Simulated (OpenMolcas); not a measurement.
# Er²⁺ among point charges: CASSCF levels and susceptibility

How does a field of 8 point charges split the states of Er²⁺, and what χT follows?

Method: state-averaged CASSCF, spin-orbit coupling by RASSI with atomic mean-field integrals. Code: OpenMolcas 26.06.

### 1 What is computed

```
Species                           : Er²⁺ (erbium, Z = 68, 66 electrons)
Basis                             : ANO-RCC-VDZP [7s6p4d2f1g], 68 functions
Scalar Hamiltonian                : DKH2, point nucleus
Inactive shells                   : 1s 2s 2p 3s 3p 3d 4s 4p 4d 5s 5p
Active space                      : 12 electrons in 7 orbitals (4f)
Some configurations of this space : 4f¹²
Orbitals                          : optimised for the highest spin of each parity, averaged over all roots
```

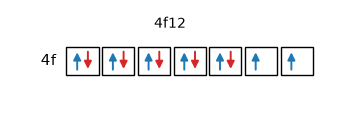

Occupation of the outer shells (arrows by Hund's rule).

The ion sits among 8 point charges of -1 e arranged as a square antiprism (D4d), 3.04 Å from the ion, with a polar angle of 59.6° against the regular 57.3°.

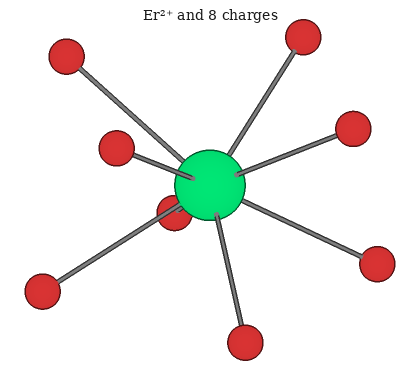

The ion and the point charges (red).

Each step is its own input file, run in one work folder so that later steps find the files of earlier ones. Labels, J, g values, rates, χT and fits are worked out afterwards by a script from the matrices that RASSI stores.

### 2 GATEWAY and SEWARD: basis and integrals

a.inp reads:

```
&GATEWAY
Coord
1

Er 0.0 0.0 0.0
Basis=ANO-RCC-VDZP
Group=NoSym
NoMove
AngMom=0.0 0.0 0.0
AMFI
XField
8 Angstrom 0
2.422252 1.003330 1.538709 -1.000000
-1.003330 2.422252 1.538709 -1.000000
-2.422252 -1.003330 1.538709 -1.000000
1.003330 -2.422252 1.538709 -1.000000
2.422252 -1.003330 -1.538709 -1.000000
1.003330 2.422252 -1.538709 -1.000000
-2.422252 1.003330 -1.538709 -1.000000
-1.003330 -2.422252 -1.538709 -1.000000
&SEWARD
```

Started as:

```sh
$ OMP_NUM_THREADS=1 MOLCAS_MEM=2252 MOLCAS_PROJECT=a pymolcas a.inp > a.log
```

What it wrote:

```text
Basis set label: ER.ANO-RCC...7S6P4D2F1G.

      Electronic valence basis set:
      ------------------
      Associated Effective Charge  68.000000 au
      Associated Actual Charge     68.000000 au
      Nuclear Model: Point charge

      Shell  nPrim  nBasis  Cartesian Spherical Contaminant
         s      25       7        X
         p      22       6        X
         d      15       4                 X
         f      11       2                 X
         g       4       1                 X
                  Relativistic Douglas-Kroll-Hess integrals:
                    - DKH order of Hamiltonian: 2
                    - DKH order of Properties : 0
                  Atomic mean-field integrals
```

### 3 CASSCF: triplets, 21 roots

a.inp reads:

```
&RASSCF
FileOrb=start.orb
Symmetry=1
Spin=3
nActEl=12 0 0
Inactive=27
Ras2=7
CIRoot=21 21 1
SDav=21
CIMx=300
Iter=120 100
PrWF=0.3
OrbListing=Nothing
MaxOrb=0
>>> COPY $Project.JobIph JOB001
```

start.orb holds the contracted functions of the basis, ordered by shell, or the orbitals of the step before.

What it wrote, cut to the lines that bear on the results:

```text
[...]
      Number of active orbitals                  7
[...]
      Spin quantum number                      1.0
[...]
      Active orbitals                            7
[...]
      Number of CSFs                            21
      Number of root(s) required                21
[...]
      Convergence after 12 iterations
[...]
      Natural orbitals and occupation numbers for root  1
      sym 1:   1.500000   1.500000   2.000000   2.000000   2.000000   1.500000   1.500000
      Natural orbitals and occupation numbers for root  2
      sym 1:   1.500000   1.500000   2.000000   2.000000   2.000000   1.500000   1.500000
      Natural orbitals and occupation numbers for root  3
      sym 1:   1.500000   2.000000   2.000000   1.500000   1.500000   2.000000   1.500000
::    RASSCF root number  1 Total energy: -13076.41288110
::    RASSCF root number  2 Total energy: -13076.41288110
::    RASSCF root number  3 Total energy: -13076.41193897
[...]
::    RASSCF root number 18 Total energy: -13076.37742573
::    RASSCF root number 19 Total energy: -13076.25574715
::    RASSCF root number 20 Total energy: -13076.25369138
::    RASSCF root number 21 Total energy: -13076.25369138
```

### 4 CASSCF: singlets, 28 roots

a.inp reads:

```
&RASSCF
FileOrb=start.orb
Symmetry=1
Spin=1
nActEl=12 0 0
Inactive=27
Ras2=7
CIRoot=28 28 1
SDav=28
CIMx=300
Iter=120 100
PrWF=0.3
OrbListing=Nothing
MaxOrb=0
CIOnly
>>> COPY $Project.JobIph JOB002
```

Started as:

```sh
$ OMP_NUM_THREADS=1 MOLCAS_MEM=2252 MOLCAS_PROJECT=a pymolcas a.inp > a.log
```

What it wrote, cut to the lines that bear on the results:

```text
[...]
      Number of active orbitals                  7
[...]
      Spin quantum number                      0.0
[...]
      Active orbitals                            7
[...]
      Number of CSFs                            28
      Number of root(s) required                28
[...]
      Natural orbitals and occupation numbers for root  1
      sym 1:   1.727338   1.545324   2.000000   1.727338   1.727338   1.545325   1.727338
      Natural orbitals and occupation numbers for root  2
      sym 1:   1.727336   1.545327   2.000000   1.727336   1.727336   1.545327   1.727336
      Natural orbitals and occupation numbers for root  3
      sym 1:   1.876262   1.361094   1.550053   1.987619   1.987619   1.361092   1.876262
::    RASSCF root number  1 Total energy: -13076.37378607
::    RASSCF root number  2 Total energy: -13076.37378527
::    RASSCF root number  3 Total energy: -13076.37358197
[...]
::    RASSCF root number 25 Total energy: -13076.26643689
::    RASSCF root number 26 Total energy: -13076.26643689
::    RASSCF root number 27 Total energy: -13076.26630902
::    RASSCF root number 28 Total energy: -13076.06222992
```

CIOnly: the orbitals of an earlier block are kept, and only the CI is solved.

### 5 State interaction with spin-orbit coupling

a.inp reads:

```
&RASSI
NrOfJobIphs=2 21 27
1 2 3 4 5 6 7 8 9 10 11 12 13 14 15 16 17 18 19 20 21
1 2 3 4 5 6 7 8 9 10 11 12 13 14 15 16 17 18 19 20 21 22 23 24 25 26 27
IphNames
JOB001
JOB002
EJob
SpinOrbit
DIPRint=1.0
SOCoupling=1000.0
Subsets=2
Property=9
'ANGMOM' 1 'ANGMOM' 2 'ANGMOM' 3 'MLTPL  1' 1 'MLTPL  1' 2 'MLTPL  1' 3
'AMFI' 1 'AMFI' 2 'AMFI' 3
SOProperty=3
'ANGMOM' 1 'ANGMOM' 2 'ANGMOM' 3
```

What it wrote, cut to the lines that bear on the results:

```text
SPIN-FREE ENERGIES:
  (Shifted by EMIN (a.u.) =     -13076.4128811041)
 SF State       Relative EMIN(au)   Rel lowest level(eV)    D:o, cm**(-1)      L_eff
     1             0.0000000000        0.0000000000              0.0000         5.0
     2             0.0000000000        0.0000000000              0.0000         5.0
     3             0.0009421385        0.0256368946            206.7755         5.0
     4             0.0009421757        0.0256379075            206.7837         5.0
     5             0.0014688120        0.0399684116            322.3670         5.0
     6             0.0014688120        0.0399684116            322.3670         5.0
     7             0.0017825574        0.0485058592            391.2261         5.0
     8             0.0017825574        0.0485058592            391.2261         5.0
     9             0.0019547429        0.0531912651            429.0165         5.0
    10             0.0019547429        0.0531912651            429.0165         5.0
[...]
Eigenvalues of complex Hamiltonian:
   -----------------------------------
  (Shifted by EMIN (a.u.) =     -13076.4128811041)
 SO State       Relative EMIN(au)   Rel lowest level(eV)    D:o, cm**(-1)     J-value
     1            -0.0269420600        0.0000000000              0.0000         2.0
     2            -0.0269420600        0.0000000000              0.0000         2.0
     3            -0.0261465386        0.0216472403            174.5968         3.7
     4            -0.0261465386        0.0216472403            174.5968         3.7
     5            -0.0256326572        0.0356306646            287.3807         4.6
     6            -0.0256326228        0.0356315995            287.3882         4.6
     7            -0.0252938238        0.0448507919            361.7460         5.3
     8            -0.0252938238        0.0448507919            361.7460         5.3
     9            -0.0250753142        0.0507967394            409.7033         5.7
    10            -0.0250753143        0.0507967380            409.7033         5.7
    11            -0.0249515798        0.0541637245            436.8599         5.9
[...]
```

These steps: 11 s of run time, 1 thread of Arm Neoverse V1, shared host.

States without spin-orbit coupling:

| state | degeneracy | E (cm-1) | free-ion L (%) |
| --- | --- | --- | --- |
| triplet | 2 | 0 | H (100) |
| triplet | 2 | 207 | H (100) |
| triplet | 2 | 322 | H (100) |
| triplet | 2 | 391 | H (100) |
| triplet | 2 | 429 | H (100) |
| triplet | 1 | 441 | H (100) |
| triplet | 1 | 7596 | F (100) |
| triplet | 2 | 7617 | F (100) |
| triplet | 2 | 7690 | F (100) |
| triplet | 2 | 7782 | F (100) |
| singlet | 2 | 8580 | G (100) |
| singlet | 1 | 8625 | G (100) |
| singlet | 2 | 8644 | G (100) |
| singlet | 2 | 8669 | G (100) |
| singlet | 2 | 8677 | G (100) |
| singlet | 1 | 26148 | D (100) |
| singlet | 2 | 26193 | D (100) |
| singlet | 2 | 26490 | D (100) |
| singlet | 2 | 31350 | I (100) |
| singlet | 2 | 31554 | I (100) |
| singlet | 2 | 31753 | I (100) |
| singlet | 2 | 31926 | I (100) |
| singlet | 2 | 32058 | I (100) |
| singlet | 2 | 32141 | I (100) |

With spin-orbit coupling:

| E (cm-1) | Degeneracy | 2S+1 | J | abs mJ (%) | g |
| --- | --- | --- | --- | --- | --- |
| 0.0 | 2 | 3 | 6.00 | 6 (100) | 0.00 0.00 13.99 |
| 174.6 | 2 | 3 | 6.00 | 5 (100) | 0.00 0.00 11.64 |
| 287.4 | 2 | 3 | 6.00 | 4 (100) | 0.00 0.00 9.31 |
| 361.7 | 2 | 3 | 6.00 | 3 (100) | 0.00 0.00 6.98 |
| 409.7 | 2 | 3 | 6.00 | 2 (100) | 0.00 0.00 4.65 |
| 436.9 | 2 | 3 | 6.00 | 1 (100) | 0.00 0.00 2.33 |
| 445.7 | 1 | 3 | 6.00 | 0 (100) |  |
| 6543 | 1 | 3 | 4.00 | 0 (100) |  |
| 6556 | 2 | 3 | 4.00 | 1 (100) | 0.00 0.00 2.16 |
| 6569 | 2 | 3 | 4.01 | 4 (100) | 0.00 0.00 8.67 |
| 6585 | 2 | 3 | 4.01 | 2 (100) | 0.00 0.00 4.34 |
| 6598 | 2 | 3 | 4.01 | 3 (100) | 0.00 0.00 6.52 |
| 7087 | 2 | 3 | 5.00 | 5 (100) | 0.00 0.00 10.35 |
| 7264 | 2 | 3 | 4.99 | 4 (100) | 0.00 0.00 8.33 |
| 7373 | 2 | 3 | 4.99 | 3 (100) | 0.00 0.00 6.28 |
| 7439 | 2 | 3 | 5.00 | 2 (100) | 0.00 0.00 4.21 |
| 7473 | 2 | 3 | 5.00 | 1 (100) | 0.00 0.00 2.12 |
| 7483 | 1 | 3 | 5.00 | 0 (100) |  |
| 11704 | 1 | 3 | 4.00 | 4 (100) |  |
| 11704 | 1 | 3 | 4.00 | 4 (100) |  |
| 11806 | 2 | 3 | 4.00 | 3 (100) | 0.00 0.00 5.84 |
| 11856 | 2 | 3 | 4.00 | 2 (100) | 0.00 0.00 3.90 |
| 11888 | 2 | 3 | 4.00 | 1 (100) | 0.00 0.00 1.96 |
| 11901 | 1 | 3 | 4.00 | 0 (100) |  |

The table of states holds 24 of 27 computed; the rest, higher up, is left out. Principal g values are given for doublets only; a zero marks a field direction without first-order Zeeman splitting.

Powder χT (cm³ K/mol): 6.14 at 2 K, 6.16 at 5 K, 6.20 at 10 K, 6.29 at 20 K, 6.52 at 50 K, 6.79 at 100 K, 6.94 at 150 K, 7.02 at 200 K, 7.07 at 250 K, 7.09 at 300 K.

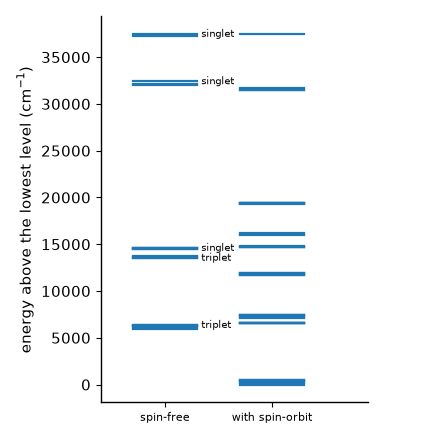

The states in the field without (left) and with (right) spin-orbit coupling.

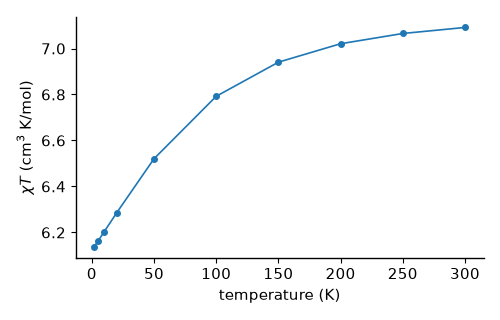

χT against temperature.

Stevens parameters of the J = 6 multiplet, 446 cm⁻¹ wide (cm⁻¹): B20 = -4.066e+00, B40 = -3.654e-03, B60 = -7.183e-06.

### 6 Results

| quantity | value |
| --- | --- |
| method | CASSCF |
| spin-free ground state | triplet, 2-fold in its orbital part |
| first state of the same spin within the active space | triplet at 207 cm⁻¹ |
| lowest level | 2-fold, g = 0.00, 0.00, 13.99 |
| next level | 174.6 cm⁻¹ |
| χT at 300 K | 7.09 cm³ K/mol |
| effective moment at 300 K | 7.53 μB |

**Reading.** The spin-free ground state (triplet) comes to 100 % from free-ion H terms and keeps the highest spin of the shell. The singlets rest on orbitals optimised for another spin in at least one step, which raises them against the optimised states. Not all states of the active space went into the spin-orbit step. This is an electrostatic model: the charges have no orbitals.
